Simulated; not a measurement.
# CaGdAlO4: which magnetic order is lowest

A self-consistent run ends on one state, which hangs on the start. Several orders of CaGdAlO4 are therefore started and their energies compared.

Calculated with an electronic-structure code; LDA with U = 7.8 eV on Gd f; plane-wave spin-polarised DFT, collinear, default PAW files, self-consistent single point.

## 1. The starting structure

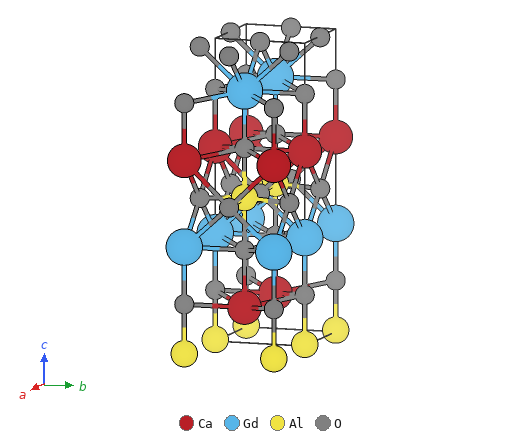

The cell as given, slightly off an axis (calcium red, gadolinium blue, aluminium yellow, oxygen grey). 2×1×1 cells are drawn. This picture shows the conventional cell, with its axes. Some periodic images of atoms are drawn too.

## 2. Run 1 (ferro +)

The first start has every moment pointing the same way.

File input.yaml:

```yaml
crystal:
  lattice:
    - [-1.847496, 1.847496, 5.98349]
    - [1.847496, -1.847496, 5.98349]
    - [1.847496, 1.847496, -5.98349]
  atoms:
    - { symbol: Ca, position: [0.642871, 0.642871, 0.0] }
    - { symbol: Gd, position: [0.357805, 0.357805, 0.0], spin: 7.0 }
    - { symbol: Al, position: [0.005618, 0.005618, 0.0] }
    - { symbol: O, position: [0.832842, 0.832842, 0.0] }
    - { symbol: O, position: [0.168855, 0.168855, 0.0] }
    - { symbol: O, position: [0.496004, 0.996004, 0.5] }
    - { symbol: O, position: [0.996004, 0.496004, 0.5] }
magnetization:
  spin_polarized: true
kpoints:
  mp_grid: { grid: [12, 12, 12] }
hamiltonian:
  xc: lda
  hubbard:
    sites: [{ species: Gd, l: f, u_eff: 7.8 }]
    projectors: ortho-atomic
scf:
  occupations: { method: fermi_dirac, width: 0.02 }
  lower_state_search: "off"
checkpoint:
  write: ground.run
  compress: false
  write_wavefunctions: false
  write_every: 100000
```

On the command line:

```bash
$ dft run input.yaml --threads 4 --pin off --max-ram 8192MiB --backend cpu --events-out ev --progress --plain --runs-dir out
```

Numbers of over 12 decimals in the logs are rounded to 6 here.

The program printed:

```text
basis.fft_grid_basis auto: the FFT boxes are laid along the combinations [[1, 0, 1], [0, 1, 1], [0, 0, 1]] of the cell's own vectors, 3.695, 3.695 and 6.529 Å long. The dense box has 25×25×45 points. Along the cell's own vectors, as sized, it would have 45×45×45, 3.24 times as many. Of the 8 symmetry operations that the crystal satisfies within crystal.symmetry.tolerance (time reversal apart; of a slab, those that ke [...]
Engine: dft, aarch64-unknown-linux-gnu
Pseudopotentials: kind: paw
Pseudopotential: Ca, paw, valence charge 10, recommended cutoff 420 eV (normal), Ca.paw
Pseudopotential: Gd, paw, valence charge 18, recommended cutoff 420 eV (normal), Gd.paw
Pseudopotential: Al, paw, valence charge 3, recommended cutoff 420 eV (normal), Al.paw
Pseudopotential: O, paw, valence charge 6, recommended cutoff 420 eV (normal), O.paw
Functional definition: SPW92
  exchange = slater_x
  correlation = pw_c
Crystal: 7 atoms, lattice volume = 81.692 Å³
Basis set: ecut = 420 eV, 1591 PW (Γ), FFT grids on a1+a3, a2+a3, a3
Bands: 38, of which v1, the nominal top of the filled ones, is band 28 counted from 1 (27 counted from 0)
Symmetry: 8 space group operations
Space group: I4mm (ITA 107), of the structure as read, at distance tolerance 4.3e-5 Å
Magnetic group: BNS 107.227 (UNI 887), of the structure as read, at distance tolerance 4.3e-5 Å
k-points: 163 of 1728 (time reversal used)
Non-local potential: Ca, projectors of the file, l = 0: 3, l = 1: 2, l = 2: 2
Non-local potential: Gd, projectors of the file, l = 0: 3, l = 1: 2, l = 2: 2, l = 3: 3
Non-local potential: Al, projectors of the file, l = 0: 2, l = 1: 2, l = 2: 1
Non-local potential: O, projectors of the file, l = 0: 2, l = 1: 2, l = 2: 1
PAW form: soft (Blöchl's): semilocal exchange-correlation on the pseudo side does not see the compensation charge
PAW frozen core: Ca, regenerated for the run's functional, and the local potential with it (the file was generated under x = pbe(κ = 0.804, μ = 0.219515), c = pbe(β = 0.066725))
PAW frozen core: Gd, regenerated for the run's functional, and the local potential with it (the file was generated under x = pbe(κ = 0.804, μ = 0.219515), c = pbe(β = 0.066725))
PAW frozen core: Al, regenerated for the run's functional, and the local potential with it (the file was generated under x = pbe(κ = 0.804, μ = 0.219515), c = pbe(β = 0.066725))
PAW frozen core: O, regenerated for the run's functional, and the local potential with it (the file was generated under x = pbe(κ = 0.804, μ = 0.219515), c = pbe(β = 0.066725))
PAW one-centre angular grid: Ca, 110 points (default); XC on 64 Gauss nodes
PAW one-centre angular grid: Gd, 590 points (default); XC on 64 Gauss nodes
PAW one-centre angular grid: Al, 110 points (default); XC on 64 Gauss nodes
PAW one-centre angular grid: O, 110 points (default); XC on 64 Gauss nodes
Initial density: superposition of atomic densities (chi_scale 0.1, normalization cell, long waves kept (reshape's long-wave potential 0.15 eV rms))
Starting moments: Σ|m| = 7 μB on 1 of 7 sites
Initial wavefunctions: pseudopotential atomic-orbital guess
Functional: x = slater, c = lda
SCF iter   1: F=—  HF=-13644.762116 eV  |F-HF|=—  |Δ(HF+E_count)|=         —  Δρ=1.77e-1 (↑1.77e-1 ↓1.72e-1)  dr2=5.92e0  dr2_m=2.17e1  M=7.000 μB ∫|m|=7.384 μB  β_m=1.00  ethr=3.10e-3  ⟨swp⟩=8.5  Hψ=58597  notcnv=0  defer=1
preconditioner: auto → Resta (q_TF=auto, 2.554 Å⁻¹)  ε∞=5.5  [insulator: Δε(μ)=1.284 eV  Ē_g=13.891 eV  σ=0.020 eV  W_gap=1.00  n_scr=24 (ndim 8)  ℏωp=29.3 eV  f_vac=0.000  D(μ)=0.00/eV (n_scr^D=0)  ε∞_Penn≈5.5]
spin=Collinear: Resta preconditioning applied to the charge; magnetization (m = ρ↑ − ρ↓) channel mixes plain (no charge-response kernel on spin).
SCF iter   2: F=—  HF=-13640.547700 eV  |F-HF|=—  |Δ(HF+E_count)|=    4.21e0  Δρ=2.72e-2 (↑2.72e-2 ↓2.50e-2)  dr2=1.99e0  dr2_m=1.79e-1  M=7.000 μB ∫|m|=7.228 μB  β_m=1.00  ethr=3.10e-3  ⟨swp⟩=2.8  Hψ=26986  notcnv=0  defer=1474
SCF iter   3: F=—  HF=-13643.219660 eV  |F-HF|=—  |Δ(HF+E_count)|=    2.67e0  Δρ=1.17e-2 (↑1.17e-2 ↓9.72e-3)  dr2=5.28e-1  dr2_m=3.94e-3  M=7.000 μB ∫|m|=7.184 μB  β_m=1.00  ethr=3.10e-3  ⟨swp⟩=3.1  Hψ=22896  notcnv=0  defer=1441
SCF iter   4: F=—  HF=-13644.760861 eV  |F-HF|=—  |Δ(HF+E_count)|=    1.54e0  Δρ=4.90e-3 (↑4.90e-3 ↓4.14e-3)  dr2=3.87e-2  dr2_m=8.86e-4  M=7.000 μB ∫|m|=7.168 μB  β_m=0.30  ethr=9.60e-4  ⟨swp⟩=4.1  Hψ=29123  notcnv=0  defer=1113
SCF iter   5: F=—  HF=-13645.523545 eV  |F-HF|=—  |Δ(HF+E_count)|=   7.63e-1  Δρ=3.11e-3 (↑3.11e-3 ↓2.54e-3)  dr2=1.16e-2  dr2_m=1.46e-3  M=7.000 μB ∫|m|=7.165 μB  β_m=0.30  ethr=7.04e-5  ⟨swp⟩=2.8  Hψ=25987  notcnv=0  defer=1106
Mixer restart at iter 5: flushing history
spin-set hold released at iteration 5 (site moments contracting): the magnetisation degrees of freedom join the quasi-Newton model from the next iteration; the mixer history was flushed
SCF iter   6: F=—  HF=-13645.901112 eV  |F-HF|=—  |Δ(HF+E_count)|=   3.78e-1  Δρ=2.51e-3 (↑2.51e-3 ↓2.05e-3)  dr2=6.44e-3  dr2_m=1.64e-3  M=7.000 μB ∫|m|=7.161 μB  β_m=0.65  ethr=2.12e-5  ⟨swp⟩=2.7  Hψ=24219  notcnv=0  defer=1106
SCF iter   7: F=—  HF=-13646.273589 eV  |F-HF|=—  |Δ(HF+E_count)|=   3.72e-1  Δρ=1.14e-3 (↑1.14e-3 ↓5.94e-4)  dr2=6.32e-4  dr2_m=4.56e-4  M=7.000 μB ∫|m|=7.154 μB  β_m=0.72  ethr=1.17e-5  ⟨swp⟩=3.7  Hψ=26783  notcnv=0  defer=1102
SCF iter   8: F=—  HF=-13646.273537 eV  |F-HF|=—  |Δ(HF+E_count)|=   5.21e-5  Δρ=2.80e-4 (↑2.52e-4 ↓2.80e-4)  dr2=1.31e-4  dr2_m=2.69e-5  M=7.000 μB ∫|m|=7.154 μB  β_m=0.75  ethr=1.15e-6  ⟨swp⟩=3.0  Hψ=24728  notcnv=0  defer=1026
SCF iter   9: F=—  HF=-13646.273519 eV  |F-HF|=—  |Δ(HF+E_count)|=   1.81e-5  Δρ=1.86e-4 (↑1.86e-4 ↓1.34e-4)  dr2=4.92e-5  dr2_m=5.49e-6  M=7.000 μB ∫|m|=7.154 μB  β_m=0.72  ethr=2.39e-7  ⟨swp⟩=2.2  Hψ=20427  notcnv=0  defer=1026
SCF iter  10: F=—  HF=-13646.273510 eV  |F-HF|=—  |Δ(HF+E_count)|=   8.80e-6  Δρ=7.85e-5 (↑7.85e-5 ↓3.79e-5)  dr2=7.00e-6  dr2_m=1.30e-6  M=7.000 μB ∫|m|=7.154 μB  β_m=0.74  ethr=8.95e-8  ⟨swp⟩=2.6  Hψ=18699  notcnv=0  defer=1025
SCF iter  11: F=—  HF=-13646.273507 eV  |F-HF|=—  |Δ(HF+E_count)|=   2.78e-6  Δρ=2.55e-5 (↑2.55e-5 ↓2.52e-5)  dr2=1.78e-6  dr2_m=1.90e-8  M=7.000 μB ∫|m|=7.154 μB  β_m=0.78  ethr=1.27e-8  ⟨swp⟩=2.0  Hψ=20266  notcnv=0  defer=1025
iter 12 met the thresholds in force, and the SCF goes on: an eigenvalue changes by 0.68 meV, over its tolerance of 0.50 meV (output.eigenvalues, Limitations)
SCF iter  12: F=-13646.273507 eV  HF=-13646.273507 eV  |F-HF|=4.41e-8  |Δ(HF+E_count)|=   2.56e-7  Δρ=5.21e-6 (↑5.16e-6 ↓5.21e-6)  dr2=7.64e-8  dr2_m=6.95e-10  M=7.000 μB ∫|m|=7.154 μB  β_m=0.73  ethr=1.82e-10  ⟨swp⟩=1.9  Hψ=32157  notcnv=0
SCF iter  13: F=-13646.273507 eV  HF=-13646.273507 eV  |F-HF|=3.78e-9  |Δ(HF+E_count)|=   9.76e-9  Δρ=1.67e-6 (↑1.67e-6 ↓1.57e-6)  dr2=7.58e-9  dr2_m=5.82e-11  M=7.000 μB ∫|m|=7.154 μB  ethr=1.39e-10  ⟨swp⟩=1.0  Hψ=31449  notcnv=0
SCF 1 converged in 13 iterations: F = -13646.273507 eV  dr2 = 7.58e-9
  greatest PAW one-centre occupation: 0.997 electrons in one spin orbital (limit 2), on the Gd atom at site 1 (counted from 0), in its partial waves of l = 0
SCF converged after 13 iterations
an eigenvalue changed by more than its tolerance at an iteration that met the thresholds in force, so the SCF went on 1 time: the last check found none over its tolerance
Magnetization: 7.0000 μB (31.0000 up, 24.0000 down)
Absolute magnetization: 7.1543 μB (∫|ρ↑−ρ↓|, with the PAW one-centre terms)
Spin contamination: 0.0079 ħ² per cell (⟨S²⟩ above its minimum at these occupations)
Per-site moments (μB) at R_I (Å): [(1.2326434173987709e-5, 0.937769), (6.847981, 0.932729), (-0.000119331, 0.763568), (-0.027030, 0.852888), (-0.014888, 0.805800), (-0.014094, 0.763568), (-0.014094, 0.763568)]
Free energy (F): -13646.273507 eV
Harris-Foulkes:  -13646.273507 eV  (|F-HF|=3.78e-9)
Internal energy: -13646.273507 eV  (E = F + TS)
E sigma→0 (E₀):  -13646.273507 eV
Fermi energy:    11.549866 eV
--- Per-component energies (eV) ---
  E_band       = -75.410198
  E_kinetic    = 1412.960921
  E_local      = -3721.951645  (includes V_loc(G=0)·N_el)
  E_nonlocal   = 567.930112
  E_hartree    = 1425.709714
  E_xc         = -703.103018
  E_vxc        = -834.099383  (∫ρ·V_xc dr)
  E_hubbard    = 0.205224  (on-site DFT+U / exact-exchange correction)
  E_vhub       = -27.041173  (the Hubbard potential's part of the band-sum identity)
  E_paw        = -8092.831479  (= ΣΔE_a)
  E_vpaw       = -324.638253  (= ΣTr[D̂ρ^β])
  E_aug_tail   = 0.010077  (compensation charges beyond the density's cutoff)
  E_ewald      = -4537.209015
  E_core_change = 2.005601  (= ΣΔE_core)
  E_smearing   = -0.000000  (= −TS)
  E_closure    = -0.000000  (closes the sum)
  Σ components = -13646.273507   (vs F -13646.273507, Δ=0.00e0)
Occupation matrices written to <dir>
```

The job ended after 39 s (4 threads of Arm Neoverse V1, shared host; peak memory 1.1 GiB).

Site moment by atom:

| atom | site moment (μB) |
| --- | --- |
| Ca1 | 0.00 |
| Gd2 | 6.85 |
| Al3 | 0.00 |
| O4 | -0.03 |
| O5 | -0.01 |
| O6 | -0.01 |
| O7 | -0.01 |

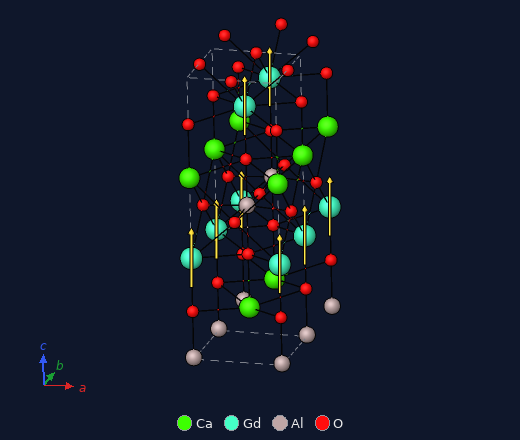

Site moment as arrows, the longest 6.85 μB. Up and down stand for the sign. Arrows give size and sign along the axis of quantisation, drawn up and down the page. 1×2×1 conventional cells are drawn. Some periodic images of atoms are drawn too.

The run ends ferromagnetic, with moments up to 6.85 μB.

## 3. Run 2 (antiferro q=(0,0,1/2) +−)

Wavevectors q are in fractions of the reciprocal vectors of the first cell as typed.

Now an order with opposed moments, at the same cutoff and smearing.

The cell is doubled to 14 atoms to hold this order.

input.yaml, the sections that differ from step 2:

```yaml
crystal:
  lattice:
    - [-1.847496, 1.847496, 5.98349]
    - [1.847496, -1.847496, 5.98349]
    - [3.694992, 3.694992, -11.96698]
  atoms:
    - { symbol: Ca, position: [0.642871, 0.642871, 0.0] }
    - { symbol: Ca, position: [0.642871, 0.642871, 0.5] }
    - { symbol: Gd, position: [0.357805, 0.357805, 0.0], spin: 7.0 }
    - { symbol: Gd, position: [0.357805, 0.357805, 0.5], spin: -7.0 }
    - { symbol: Al, position: [0.005618, 0.005618, 0.0] }
    - { symbol: Al, position: [0.005618, 0.005618, 0.5] }
    - { symbol: O, position: [0.832842, 0.832842, 0.0] }
    - { symbol: O, position: [0.832842, 0.832842, 0.5] }
    - { symbol: O, position: [0.168855, 0.168855, 0.0] }
    - { symbol: O, position: [0.168855, 0.168855, 0.5] }
    - { symbol: O, position: [0.496004, 0.996004, 0.25] }
    - { symbol: O, position: [0.496004, 0.996004, 0.75] }
    - { symbol: O, position: [0.996004, 0.496004, 0.25] }
    - { symbol: O, position: [0.996004, 0.496004, 0.75] }
kpoints:
  mp_grid: { grid: [12, 12, 6] }
# magnetization, hamiltonian, scf, checkpoint: as in step 2
```

The program printed:

```text
[...]
Crystal: 14 atoms, lattice volume = 163.385 Å³
Basis set: ecut = 420 eV, 3195 PW (Γ), FFT grids on a1+a2+a3, a2, −a1+a2
Bands: 76, of which v1, the nominal top of the filled ones, is band 55 counted from 1 (54 counted from 0)
Symmetry: 4 space group operations
[...]
k-points: 154 of 864 (time reversal used)
[...]
Starting moments: Σ|m| = 14 μB on 2 of 14 sites
Starting magnetic order: antiferromagnet; a translation exchanges its spin sublattices: spin-degenerate at every k-point
[...]
SCF iter   1: F=—  HF=-27289.700721 eV  |F-HF|=—  |Δ(HF+E_count)|=         —  Δρ=1.74e-1 (↑1.74e-1 ↓1.74e-1)  dr2=1.19e1  dr2_m=4.34e1  M=0.000 μB ∫|m|=14.578 μB  β_m=1.00  ethr=3.10e-3  ⟨swp⟩=8.7  Hψ=54666  notcnv=0  defer=183
[...]
SCF iter  13: F=-27292.546293 eV  HF=-27292.546293 eV  |F-HF|=1.05e-8  |Δ(HF+E_count)|=   3.18e-8  Δρ=1.78e-6 (↑1.78e-6 ↓1.78e-6)  dr2=1.86e-8  dr2_m=1.81e-10  M=0.000 μB ∫|m|=14.241 μB  ethr=9.09e-11  ⟨swp⟩=3.9  Hψ=24560  notcnv=0
SCF 1 converged in 13 iterations: F = -27292.546293 eV  dr2 = 1.86e-8
[...]
SCF converged after 13 iterations
Magnetization: 0.0000 μB (55.0000 up, 55.0000 down)
Absolute magnetization: 14.2455 μB (∫|ρ↑−ρ↓|, with the PAW one-centre terms)
[...]
Per-site moments (μB) at R_I (Å): [(0.000722455, 0.937769), (-0.000722455, 0.937769), (6.847097, 0.932729), (-6.847097, 0.932729), (-0.000282543, 0.763568), (0.000282543, 0.763568), (0.000176709, 0.852888), (-0.000176709, 0.852888), (-0.014701, 0.805800), (0.014701, 0.805800), (4.0159929759359814e-17, 0.763568), (6.3654271214532e-17, 0.763568), (7.042047296759531e-17, 0.763568), (-5.138809759212809e-17, 0.763568)]
Free energy (F): -27292.546293 eV
[...]
Internal energy: -27292.546293 eV  (E = F + TS)
E sigma→0 (E₀):  -27292.546293 eV
Fermi energy:    11.605328 eV
[...]
Occupation matrices written to <dir>
```

Elapsed: 92 s, on 4 threads; peak memory 2.8 GiB; 6.1 min of CPU time.

Site moment by atom:

| atom | site moment (μB) |
| --- | --- |
| Ca1 | 0.00 |
| Ca2 | 0.00 |
| Gd3 | 6.85 |
| Gd4 | -6.85 |
| Al5 | 0.00 |
| Al6 | 0.00 |
| O7 | 0.00 |
| O8 | 0.00 |
| O9 | -0.01 |
| O10 | 0.01 |
| O11 | 0.00 |
| O12 | 0.00 |
| O13 | 0.00 |
| O14 | 0.00 |

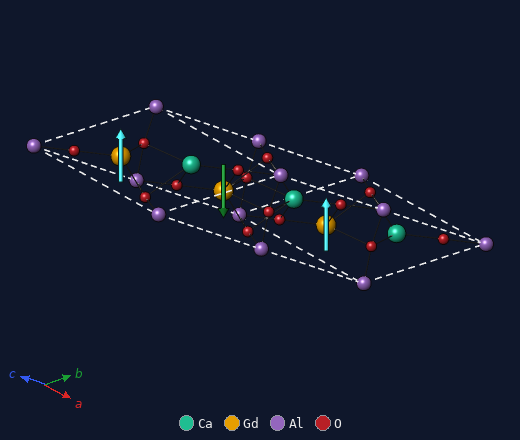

Site moment as arrows, the longest 6.85 μB. Up and down stand for the sign. Arrows give size and sign along the axis of quantisation, drawn up and down the page. The two directions have two colours. Some periodic images of atoms are drawn too.

The run ends antiferromagnetic, with moments up to 6.85 μB, 0.0515 meV an atom above the first run in free energy.

## 4. Order 3, typed as antiferro q=(0,1/2,0) +−

The density is converged from the given moments; the state reached depends on that start.

The cell is doubled to 14 atoms to hold this order.

This run holds the same structure in another cell (b 6.529 → 13.058 Å, c 13.058 → 6.529 Å).

input.yaml, the sections that differ from step 3:

```yaml
crystal:
  lattice:
    - [-1.847496, 1.847496, 5.98349]
    - [3.694992, -3.694992, 11.96698]
    - [1.847496, 1.847496, -5.98349]
  atoms:
    - { symbol: Ca, position: [0.642871, 0.3214355, 0.0] }
    - { symbol: Ca, position: [0.642871, 0.8214355, 0.0] }
    - { symbol: Gd, position: [0.357805, 0.1789025, 0.0], spin: 7.0 }
    - { symbol: Gd, position: [0.357805, 0.6789025, 0.0], spin: -7.0 }
    - { symbol: Al, position: [0.005618, 0.002809, 0.0] }
    - { symbol: Al, position: [0.005618, 0.502809, 0.0] }
    - { symbol: O, position: [0.832842, 0.416421, 0.0] }
    - { symbol: O, position: [0.832842, 0.916421, 0.0] }
    - { symbol: O, position: [0.168855, 0.0844275, 0.0] }
    - { symbol: O, position: [0.168855, 0.5844275, 0.0] }
    - { symbol: O, position: [0.496004, 0.498002, 0.5] }
    - { symbol: O, position: [0.496004, 0.998002, 0.5] }
    - { symbol: O, position: [0.996004, 0.248002, 0.5] }
    - { symbol: O, position: [0.996004, 0.748002, 0.5] }
kpoints:
  mp_grid: { grid: [12, 6, 12] }
# magnetization, hamiltonian, scf, checkpoint: as in step 3
```

The program printed:

```text
[...]
Crystal: 14 atoms, lattice volume = 163.385 Å³
Basis set: ecut = 420 eV, 3171 PW (Γ), FFT grids on a1+a3, a2+2a3, a3
Bands: 76, of which v1, the nominal top of the filled ones, is band 55 counted from 1 (54 counted from 0)
Symmetry: 2 space group operations
[...]
k-points: 242 of 864 (time reversal used)
[...]
Free energy (F): -27292.547722 eV
[...]
Internal energy: -27292.547722 eV  (E = F + TS)
E sigma→0 (E₀):  -27292.547722 eV
Fermi energy:    11.604092 eV
[...]
Occupation matrices written to <dir>
[key lines of the parts left out:]
SCF converged after 13 iterations
Magnetization: 0.0000 μB (55.0000 up, 55.0000 down)
```

Wall time 2 min (4 threads); peak memory 4 GiB.

Site moment by atom:

| atom | site moment (μB) |
| --- | --- |
| Ca1 | 0.00 |
| Ca2 | 0.00 |
| Gd3 | 6.85 |
| Gd4 | -6.85 |
| Al5 | 0.00 |
| Al6 | 0.00 |
| O7 | 0.00 |
| O8 | 0.00 |
| O9 | -0.01 |
| O10 | 0.01 |
| O11 | 0.00 |
| O12 | 0.00 |
| O13 | -0.01 |
| O14 | 0.01 |

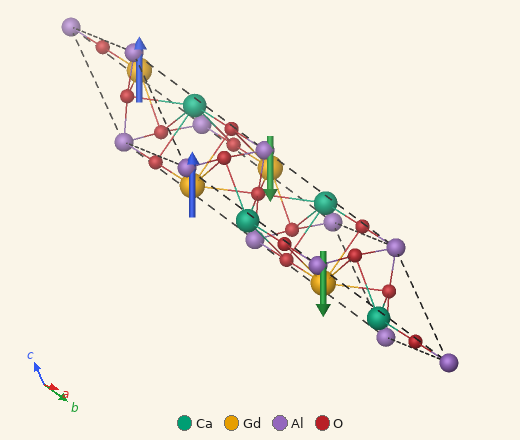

Site moment as arrows, the longest 6.85 μB. Up and down stand for the sign. Arrows give size and sign along the axis of quantisation, drawn up and down the page. The two directions have two colours. Some periodic images of atoms are drawn too.

The run ends antiferromagnetic, with moments up to 6.85 μB, 0.0506 meV an atom below the first run in free energy.

## 5. Energies of the orders

Lowest of the starts tried; no proof of the ground state. Ranking, by row:

| typed order | final state | order kept | energy over the lowest (meV an atom) | energy (meV a magnetic atom) | largest moment (μB) | net moment (μB a cell) | atoms |
| --- | --- | --- | --- | --- | --- | --- | --- |
| antiferro q=(0,1/2,0) +- | antiferromagnetic | yes | 0 | 0 | 6.849 | 0 | 14 |
| ferro + | ferromagnetic | yes | 0.051 | 0.354 | 6.848 | 7 | 7 |
| antiferro q=(0,0,1/2) +- | antiferromagnetic | yes | 0.102 | 0.714 | 6.847 | 0 | 14 |

## 6. Outcome

| Property | Result |
| --- | --- |
| lowest state found | antiferromagnetic (typed antiferro q=(0,1/2,0) +−) |
| largest site moment in that state | 6.85 μB |
| net moment a cell in that state | 0 μB |
| next state | ferromagnetic, 0.354 meV a magnetic atom higher |

What this shows: Of the runs that finished, the antiferromagnetic state from the start «antiferro q=(0,1/2,0) +−» lies lowest, with moments up to 6.85 μB, 0.35 meV a magnetic atom below the next, a ferromagnetic state. The two lowest states lie so close that the mesh, the functional or spin–orbit coupling could swap them. The moments on Gd change by no more than 1 % between the orders, so they keep their size.

**Limits.** Only 3 distinct end states were reached, which is no proof of the ground state: further patterns and wavevectors are not in the ranking. The cell is a computed entry of a database, at its computed volume; whether it is the phase that this substance takes at low temperature was not checked, so the results belong to this structure alone. The program's own search for lower states was off in the run that this rests on. The 4f shell is half filled, so it carries no orbital moment to first order.

[Logs and program files are shortened in this print: banners, set-up blocks, solver, clock and traceback lines can be left out without a mark of their own.]

[Logs are printed without paths, hosts, clocks, repeated set-up lines and the standing remarks that a program may print on its own settings, such as how far it seeks lower states.]

[Hosts, paths, dates, database ids (printed as entryN), source tags and the programs' standing remarks are cut or masked in the printed files.]

[Where a cell is said to come from a database of computed structures, the database is the Materials Project.]
